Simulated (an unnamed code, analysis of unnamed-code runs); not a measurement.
## C (Fd-3m): BV, q = −1

Wanted: the geometry of BV at charge −1 in C (Fd-3m), and the states that it brings. We take a cell of 216 host atoms with 1 site emptied and 1 B put on a site of the host.

Program: the unnamed code. Level of theory: plane-wave PAW DFT, LDA; relaxation and single points of a defect supercell at fixed charge in a uniform background. Results are calculated unless marked as measured.

## 1. The structure

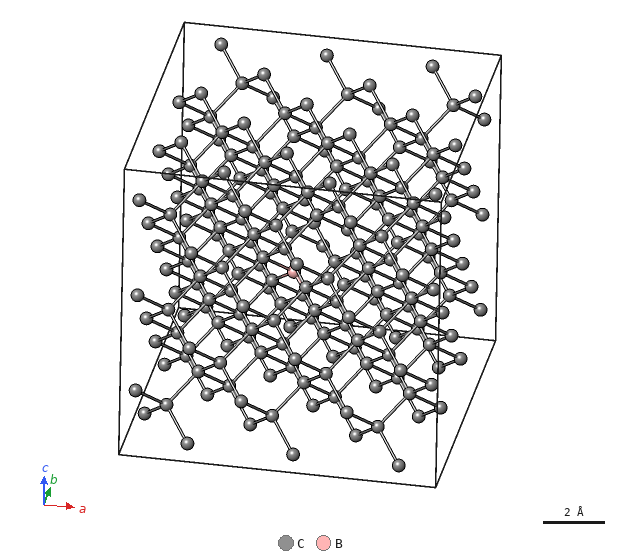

Start, viewed slightly off an axis; carbon grey, boron pink.

The cell holds 215 atoms: 214 C and 1 B. Cell: a = 10.595 Å, b = 10.595 Å, c = 10.595 Å, α = 90.0°, β = 90.0°, γ = 90.0°. It derives from C (space group Fd-3m). Nearest the centre at fractional (0.375, 0.375, 0.375): B105 at 0.76 Å, C16 at 1.92 Å, C78 at 1.92 Å, C31 at 1.92 Å, C107 at 1.92 Å, C106 at 1.92 Å, C108 at 1.92 Å, C35 at 2.61 Å. The cell carries charge −1.

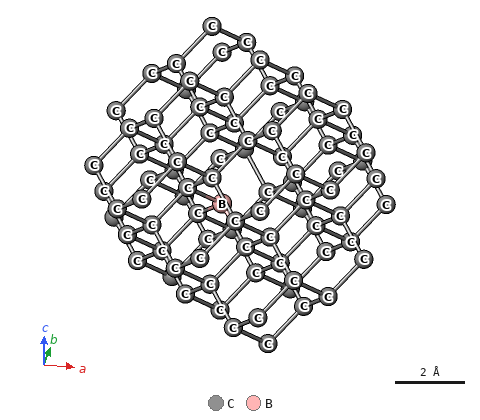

The atoms within 5 Å of the centre.

Known beforehand: the electronic dielectric constant, 5.84, and the static one, 5.84, computed on the host (DFPT, PBEsol, on the LDA cell), and a cell off the functional's own equilibrium shifts the ionic part.

The cell's shortest repeat is 10.6 Å.

The total moment is held at 2 μB.

## 2. Relaxing the atoms, LDA

Each atom starts 0.05 Å or so off its site in a random direction: a symmetric start keeps its symmetry, and would miss off-centre moves and Jahn–Teller distortions. Forces are taken at the zone centre alone. The cell holds 1 electron more than the neutral one, with a uniform background that keeps it neutral on the whole. The moment is locked at 2 μB to get this spin state; other moments, where tried, are runs of their own.

Contents of qm1_M2.relax_smeared/input.yaml:

```yaml
crystal:
  lattice:
    - [3.53172937, 0.0, 0.0]
    - [0.0, 3.53172937, 0.0]
    - [0.0, 0.0, 3.53172937]
  atoms:
    - { symbol: C, position: [0.0, 0.0, 0.0] }
    - { symbol: C, position: [0.0, 0.5, 0.5] }
    - { symbol: C, position: [0.5, 0.0, 0.5] }
    - { symbol: C, position: [0.5, 0.5, 0.0] }
    - { symbol: C, position: [0.25, 0.25, 0.25] }
    - { symbol: C, position: [0.25, 0.75, 0.75] }
    - { symbol: C, position: [0.75, 0.25, 0.75] }
    - { symbol: C, position: [0.75, 0.75, 0.25] }
  supercell: [3, 3, 3]
  defects: [{ vacancy: 108 }, { substitution: { at: 104, symbol: B } }]
total_charge: -1
basis:
  ecutwfc: 420
  xc_grid: 2
hamiltonian:
  xc: lda
kpoints:
  mp_grid: { grid: [1, 1, 1] }
magnetization:
  spin_polarized: true
  initial_magnetization: 2
  spin_locking: { lock_magnetization: hard }
scf:
  occupations: { method: fermi_dirac, width: 0.01 }
  max_iter: 60
output:
  forces: true
  charged_corrections:
    epsilon: 5.84
    static_epsilon: 5.84
    defect_position: [0.375, 0.375, 0.375]
relax:
  f_tol: 0.01
  max_steps: 80
  random_displacement: { amplitude: 0.05, seed: 226 }
checkpoint:
  write: "../qm1_M2.relax_smeared.run"
  compress: false
  write_wavefunctions: true
  write_every: 100000
```

The run is started by

```
dft run input.yaml --threads 12 --pin off --max-ram 56524MiB --backend cuda --events-out ev --progress --plain --runs-dir out
```

Numbers of over 12 decimals in the logs are rounded to 6 here.

The log of the run:

```text
[... repeated set-up lines and file paths are left out, and long positions are rounded to six places ...]
Engine: dft, aarch64-unknown-linux-gnu
Pseudopotentials: kind: paw
Pseudopotential: C, paw, valence charge 4, recommended cutoff 420 eV (normal), C.paw
Pseudopotential: B, paw, valence charge 3, recommended cutoff 420 eV (normal), B.paw
Functional definition: SPW92
  exchange = slater_x
  correlation = pw_c
[...]
Crystal: 215 atoms, lattice volume = 1189.395 Å³
Basis set: ecut = 420 eV, 23127 PW (Γ), exchange–correlation on 144×144×144 points (8 copies of the dense FFT grid, shifted against one another)
Bands: 646, of which v1, the nominal top of the filled ones, is band 430 counted from 1 (429 counted from 0)
Symmetry: 1 space group operations
k-points: 1
Non-local potential: C, projectors of the file, l = 0: 2, l = 1: 2, l = 2: 1
Non-local potential: B, projectors of the file, l = 0: 2, l = 1: 2, l = 2: 1
PAW form: soft (Blöchl's): semilocal exchange-correlation on the pseudo side does not see the compensation charge
PAW frozen core: C, regenerated for the run's functional, and the local potential with it (the file was generated under x = pbe(κ = 0.804, μ = 0.219515), c = pbe(β = 0.066725))
PAW frozen core: B, regenerated for the run's functional, and the local potential with it (the file was generated under x = pbe(κ = 0.804, μ = 0.219515), c = pbe(β = 0.066725))
PAW one-centre angular grid: C, 110 points (default); XC on 64 Gauss nodes
PAW one-centre angular grid: B, 110 points (default); XC on 64 Gauss nodes
Initial density: superposition of atomic densities (chi_scale 0.1, normalization cell, long waves kept (reshape's long-wave potential 0.12 eV rms))
Starting moments: Σ|m| = 2 μB on 215 of 215 sites
Initial wavefunctions: pseudopotential atomic-orbital guess
[...]
Functional: x = slater, c = lda
SCF iter   1: F=—  HF=-52187.664447 eV  |F-HF|=—  |Δ(HF+E_count)|=         —  Δρ=7.55e-2 (↑7.55e-2 ↓7.52e-2)  dr2=1.94e2  dr2_m=6.34e-1  M=2.000 μB ∫|m|=2.010 μB  β_m=0.30  ethr=3.10e-3  ⟨swp⟩=6.0  Hψ=5790  notcnv=0  defer=70
preconditioner: auto → Resta (q_TF=auto, 2.585 Å⁻¹)  ε∞=4.3  [insulator: Δε(μ)=1.315 eV  Ē_g=17.282 eV  σ=0.010 eV  W_gap=1.00  n_scr=340 (ndim 8)  ℏωp=31.6 eV  f_vac=0.000  D(μ)=0.00/eV (n_scr^D=0)  ε∞_Penn≈4.3]
spin=Collinear: Resta preconditioning applied to the charge; magnetization (m = ρ↑ − ρ↓) channel mixes plain (no charge-response kernel on spin).
SCF iter   2: F=—  HF=-52155.109076 eV  |F-HF|=—  |Δ(HF+E_count)|=    3.26e1  Δρ=5.44e-2 (↑5.44e-2 ↓5.43e-2)  dr2=1.02e2  dr2_m=3.46e-1  M=2.000 μB ∫|m|=2.024 μB  β_m=0.65  ethr=3.10e-3  ⟨swp⟩=3.0  Hψ=2360  notcnv=0  defer=418
[...]
SCF iter   8: F=-52115.491132 eV  HF=-52115.491132 eV  |F-HF|=5.41e-8  |Δ(HF+E_count)|=   7.46e-7  Δρ=2.16e-6 (↑2.16e-6 ↓2.01e-6)  dr2=1.26e-7  dr2_m=8.30e-9  M=2.000 μB ∫|m|=2.178 μB  ethr=2.91e-10  ⟨swp⟩=3.5  Hψ=2633  notcnv=0
SCF 1 converged in 8 iterations: F = -52115.491132 eV  dr2 = 1.26e-7
  greatest PAW one-centre occupation: 0.675 electrons in one spin orbital (limit 2), on the C atom at site 105 (counted from 0), in its partial waves of l = 0
relax step   1: F+E_penalty+E_count = -52115.49113192 eV  Δ(F+E_penalty+E_count) = +0.000e0 eV  max|allowed force component| = 3.943e0 eV/Å  Δτ_max = 0.0000 Å  (8 SCF iters, dr2 threshold 2.50e-6 eV, accepted)
[... the SCF cycles and remarks between the steps are left out from here to the last step ...]
relax step   2: F+E_penalty+E_count = -52125.87950791 eV  Δ(F+E_penalty+E_count) = -1.039e1 eV  max|allowed force component| = 1.930e0 eV/Å  Δτ_max = 0.0770 Å  (5 SCF iters, dr2 threshold 1.00e-4 eV, accepted)
relax step   3: F+E_penalty+E_count = -52128.12748997 eV  Δ(F+E_penalty+E_count) = -2.248e0 eV  max|allowed force component| = 2.986e-1 eV/Å  Δτ_max = 0.0402 Å  (5 SCF iters, dr2 threshold 1.00e-4 eV, accepted)
relax step   4: F+E_penalty+E_count = -52128.13623239 eV  Δ(F+E_penalty+E_count) = -8.742e-3 eV  max|allowed force component| = 9.727e-2 eV/Å  Δτ_max = 0.0375 Å  (5 SCF iters, dr2 threshold 5.57e-6 eV, accepted)
relax step   5: F+E_penalty+E_count = -52128.13818373 eV  Δ(F+E_penalty+E_count) = -1.951e-3 eV  max|allowed force component| = 8.214e-3 eV/Å  Δτ_max = 0.0103 Å  (4 SCF iters, dr2 threshold 5.91e-7 eV, accepted)
[...]
SCF 6 converged in 3 iterations: F = -52128.138184 eV  dr2 = 8.61e-9
relax step   6: F+E_penalty+E_count = -52128.13818382 eV  Δ(F+E_penalty+E_count) = -9.097e-8 eV  max|allowed force component| = 8.050e-3 eV/Å  Δτ_max = 0.0000 Å  (3 SCF iters, accepted)
[...]
SCF converged after 3 iterations
[...]
- { symbol: C, position: [0.916428, 0.083405, 0.583340] }
    - { symbol: C, position: [0.916536, 0.250274, 0.416639] }
    - { symbol: C, position: [0.666428, -0.000197, 0.666525] }
    - { symbol: C, position: [0.666587, 0.166718, 0.833247] }
    - { symbol: C, position: [0.833165, 0.000161, 0.833262] }
    - { symbol: C, position: [0.833151, 0.166719, 0.666684] }
    - { symbol: C, position: [0.749756, 0.083360, 0.749852] }
    - { symbol: C, position: [0.750087, 0.250163, 0.916387] }
    - { symbol: C, position: [0.916619, 0.083601, 0.916715] }
    - { symbol: C, position: [0.916294, 0.250164, 0.750180] }
    - { symbol: C, position: [0.666972, 0.333464, -0.000682] }
    - { symbol: C, position: [0.667355, 0.500173, 0.165454] }
    - { symbol: C, position: [0.833312, 0.333618, 0.166547] }
    - { symbol: C, position: [0.833271, 0.500282, -0.000491] }
    - { symbol: C, position: [0.750313, 0.416909, 0.082608] }
    - { symbol: C, position: [0.749793, 0.583495, 0.249532] }
    - { symbol: C, position: [0.916536, 0.416983, 0.249929] }
    - { symbol: C, position: [0.916428, 0.583685, 0.083057] }
    - { symbol: C, position: [0.666036, 0.333514, 0.333171] }
    - { symbol: C, position: [0.665083, 0.499221, 0.498871] }
    - { symbol: C, position: [0.832917, 0.333453, 0.499783] }
    - { symbol: C, position: [0.832917, 0.500130, 0.333107] }
    - { symbol: C, position: [0.749233, 0.416587, 0.416241] }
    - { symbol: C, position: [0.748822, 0.582901, 0.582554] }
    - { symbol: C, position: [0.916122, 0.416804, 0.583196] }
    - { symbol: C, position: [0.916122, 0.583544, 0.416458] }
    - { symbol: C, position: [0.666394, 0.333165, 0.666491] }
    - { symbol: C, position: [0.666124, 0.500023, 0.832693] }
    - { symbol: C, position: [0.833136, 0.333454, 0.833230] }
    - { symbol: C, position: [0.832598, 0.500023, 0.666220] }
    - { symbol: C, position: [0.749573, 0.416644, 0.749668] }
    - { symbol: C, position: [0.749610, 0.583468, 0.916136] }
    - { symbol: C, position: [0.916471, 0.416937, 0.916564] }
    - { symbol: C, position: [0.916041, 0.583467, 0.749705] }
    - { symbol: C, position: [0.666427, 0.666871, -0.000544] }
    - { symbol: C, position: [0.666586, 0.833596, 0.166373] }
    - { symbol: C, position: [0.833151, 0.667032, 0.166372] }
    - { symbol: C, position: [0.833165, 0.833609, -0.000186] }
    - { symbol: C, position: [0.749755, 0.750200, 0.083014] }
    - { symbol: C, position: [0.750085, 0.916735, 0.249819] }
[...]
- { symbol: C, position: [0.749573, 0.750016, 0.416299] }
    - { symbol: C, position: [0.749610, 0.916483, 0.583123] }
    - { symbol: C, position: [0.916041, 0.750051, 0.583123] }
    - { symbol: C, position: [0.916470, 0.916910, 0.416595] }
    - { symbol: C, position: [0.665881, 0.666326, 0.665979] }
    - { symbol: C, position: [0.666361, 0.833313, 0.832966] }
    - { symbol: C, position: [0.832870, 0.666805, 0.832965] }
    - { symbol: C, position: [0.832870, 0.833313, 0.666459] }
    - { symbol: C, position: [0.749443, 0.749886, 0.749539] }
    - { symbol: C, position: [0.749786, 0.916791, 0.916444] }
    - { symbol: C, position: [0.916347, 0.750231, 0.916444] }
    - { symbol: C, position: [0.916348, 0.916792, 0.749883] }
```

Wall time 8.8 s (1 × NVIDIA GB200 with 12 threads of Arm Neoverse V2, shared host); peak memory 2.1 GiB.

Step by step:

```tsv
step	energy less that of the first step (eV)	largest force component (eV/Å)
1	0.0000	3.9427
2	-10.3884	1.9295
3	-12.6364	0.2986
4	-12.6451	0.0973
5	-12.6471	0.0082
6	-12.6471	0.0080
```

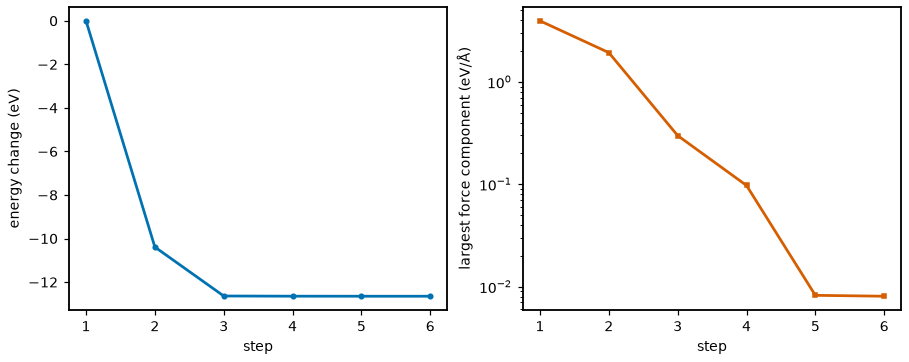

Energy and largest force along the relaxation.

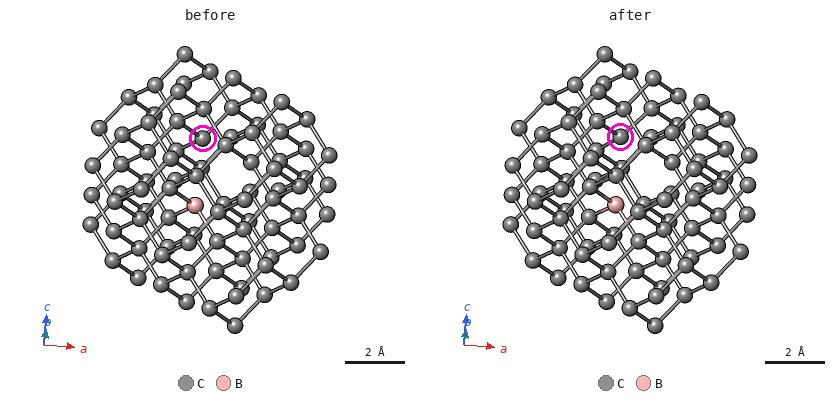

Before and after: the atoms that start within 5 Å of the centre. C106, which moves most, is ringed if it is among them.

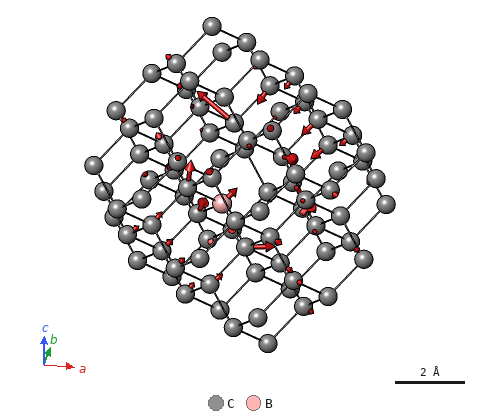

Displacements in the relaxation from the typed sites near the centre, exaggerated, the mean shift taken out; the longest in the cell stands for 0.10 Å.

The atoms that moved most (Å, from the sites as typed, ahead of the random displacement, the mean shift of all atoms taken out):

```tsv
atom	dx	dy	dz	length
C106	-0.079	0.039	0.038	0.096
C108	0.038	0.038	-0.079	0.096
C107	0.038	-0.079	0.038	0.096
C78	0.050	0.004	0.004	0.050
C31	0.004	0.050	0.004	0.050
C16	0.004	0.004	0.050	0.050
C110	-0.022	-0.015	-0.022	0.035
C111	-0.022	-0.022	-0.015	0.035
```

The largest force component ends at 0.0080 eV/Å, within the tolerance of 0.01 eV/Å. The energy fell by 12.65 eV, counted from the randomly displaced start.

Neighbours of the ideal centre at the end:

```tsv
atom	distance (Å)
B105	0.734
C78	1.929
C16	1.930
C31	1.933
C107	1.993
C108	1.997
C106	1.998
C88	2.611
C86	2.612
C103	2.614
C39	2.615
C102	2.617
C40	2.617
C84	2.625
C82	2.626
C99	2.627
```

## 3. Single point on the relaxed structure

This run also reports how far each state near the gap is spread, and the spin density at the nuclei.

Contents of qm1_M2.point/input.yaml:

```yaml
crystal:
  checkpoint: "../qm1_M2.relax_smeared.run"
  host: checkpoint
total_charge: -1
basis:
  ecutwfc: 420
  xc_grid: 2
hamiltonian:
  xc: lda
kpoints:
  mp_grid: { grid: [1, 1, 1] }
magnetization:
  spin_polarized: true
  initial_magnetization: 2
  spin_locking: { lock_magnetization: hard }
scf:
  occupations: { method: fermi_dirac, width: 0.01 }
  max_iter: 60
output:
  forces: true
  eigenvalues: true
  charged_corrections:
    epsilon: 5.84
    static_epsilon: 5.84
    defect_position: [0.375, 0.375, 0.375]
  eigenstates: { localisation: true }
  populations: true
  efg: {}
  band_densities: [{ bands: [v1, v1] }, { bands: [c1, c1] }]
  write_density: true
  write_potential: true
  volumetric_format: npy
  elf: true
checkpoint:
  write: "../qm1_M2.point.run"
  compress: false
  write_wavefunctions: false
  write_every: 100000
```

The log of the run:

```text
Warning: the atoms were moved onto the symmetric positions of the space group found under crystal.symmetry.tolerance 1.0e-5 (fractional; no operation is sought that the atoms, as they stand in a round [...]
Warning: at least one further symmetry operation maps every atom of the structure, as the run holds it, onto an atom to within 2.19e-5 (fractional), and is not used: no operation is sought that the at [...]
[...]
SCF 1 converged in 9 iterations: F = -52128.138184 eV  dr2 = 9.32e-9
[...]
SCF converged after 9 iterations
[...]
spilling = 0.003291 (of n_electrons = 860.000000)
--- Band densities, each state counted as filled ---
[...]
```

Run time: 8.4 s. Hardware: 1 × NVIDIA GB200 with 12 threads; peak memory 1.8 GiB.

From eigenstates.tsv, first k-point; energies on the run's zero. The participation number counts the atoms that a state is spread over, of 215; bands count from 0.

```tsv
spin	band	energy (eV)	occupation	participation	largest share on	share
down	423	12.351	1.00	55.4	C78	0.08
down	424	12.352	1.00	55.4	B105	0.07
down	425	12.608	1.00	16.6	C106	0.12
down	426	13.387	1.00	198.7	C106	0.02
down	427	13.387	1.00	198.7	C107	0.01
down	428	13.409	1.00	209.6	B105	0.01
down	429	15.928	0.00	5.9	C106	0.38
down	430	15.928	0.00	5.9	C107	0.29
down	431	17.478	0.00	6.1	B105	0.39
down	432	17.703	0.00	191.1	C213	0.01
down	433	17.703	0.00	191.1	C214	0.01
up	425	12.334	1.00	56.5	B105	0.07
up	426	13.333	1.00	174.8	C106	0.03
up	427	13.333	1.00	174.8	C107	0.02
up	428	13.400	1.00	208.9	B105	0.01
up	429	15.031	1.00	6.5	C106	0.36
up	430	15.031	1.00	6.5	C107	0.27
up	431	17.327	0.00	4.9	B105	0.44
up	432	17.697	0.00	192.0	C213	0.01
up	433	17.697	0.00	192.0	C214	0.01
up	434	17.721	0.00	186.3	C66	0.01
up	435	17.721	0.00	186.4	C141	0.01
```

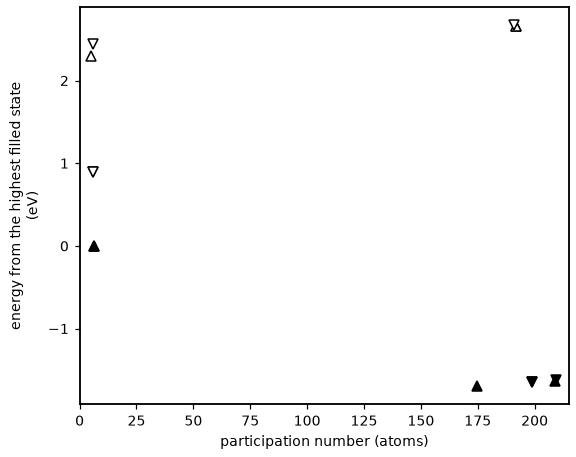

States next to the filling edge at the first k-point: energy against spread. Filled marks are occupied, open marks empty; triangles up and down are the spins.

Under LDA at the zone centre alone, the highest filled state is spin up, spread over 6 of 215 atoms, and the lowest empty one, 0.90 eV above it, is spin down, spread over 6 of 215 atoms.

The largest moments in the atoms' spheres: C106 0.24, C107 0.24, C108 0.24, C59 0.02, C92 0.02, C44 0.02 μB.

Isotropic hyperfine couplings from the contact spin densities (Fermi contact term with core polarisation, no dipolar part), the largest:

```tsv
atom	isotope	distance from the centre (Å)	contact spin density (e/Å³)	A (MHz)
C107	13C	1.99	1.15	95.8
C108	13C	2.00	1.15	95.8
C106	13C	2.00	1.15	95.8
C44	13C	4.04	0.146	12.2
C59	13C	4.04	0.146	12.2
C92	13C	4.03	0.146	12.1
C122	13C	4.04	0.146	12.1
C153	13C	4.03	0.146	12.1
C169	13C	4.04	0.146	12.1
C184	13C	4.39	0.137	11.4
```

From the caveats of place-levels on the LDA run of this state at the zone centre alone, each cut to its opening words:

- charge −1 (2 μB): its only k-point is the zone centre, where a defect's energies can be off by tenths of an eV or more
- charge −1 (2 μB): it set out from the moments of a save, which an earlier run chose

## 4. Summary of results

* charge: −1
* total moment: 2.00 μB, locked in the input
* energy gained in the first finished relaxation of this state as set up: 12.65 eV, from the randomly displaced start
* largest displacement from the ideal sites: 0.10 Å
* atoms nearest to the centre: B 0.73, C 1.93, C 1.93, C 1.93, C 1.99, C 2.00, C 2.00 Å
* correction by place-levels, image charge and alignment (LDA): 0.41 eV
* highest filled state at the first k-point: spin up, spread over 6 of 215 atoms
* lowest empty state at the first k-point: 0.90 eV above it, spin down, spread over 6 of 215 atoms
* largest contact hyperfine coupling: 96 MHz (13C, C107)

What this shows: At charge −1 the cell relaxes by 12.65 eV from its start (a figure that depends in part on that start) in its first finished relaxation; after the last one (LDA) atoms stand up to 0.10 Å from the ideal sites; at the first k-point the highest filled state is spread over 6 of 215 atoms and the lowest empty one lies 0.90 eV above it. place-levels (LDA) holds charge −1 at 2 μB, and puts (0/−1) at 1.68 eV above the valence top, with a gap of 4.17 eV. The energy fell by 12.647 eV from the randomly displaced start; against the sites as typed, C106 ends farthest off, by 0.10 Å, once the mean shift is taken out. Against a neutral run at the same places, place-levels reads the difference in charge as narrow (1.80 Å where it is widest against the cell, wide from 1.84 Å); the carrier so read can be that of either run. What this leaves open: LDA makes the gap too small and tends to spread out bound carriers.

[Logs are printed without paths, hosts, clocks, repeated set-up lines and the standing remarks that a program may print on its own settings, such as how far it seeks lower states.]

[Hosts, paths, dates, database ids (printed as entryN), source tags and the programs' standing remarks are cut or masked in the printed files.]

[A defect's name tells the site on which it was built; relaxed atoms can leave that site.]

[For some hosts the program warned that the k-mesh of the response run may be too coarse for force constants and the static dielectric constant; such warnings are not shown here.]
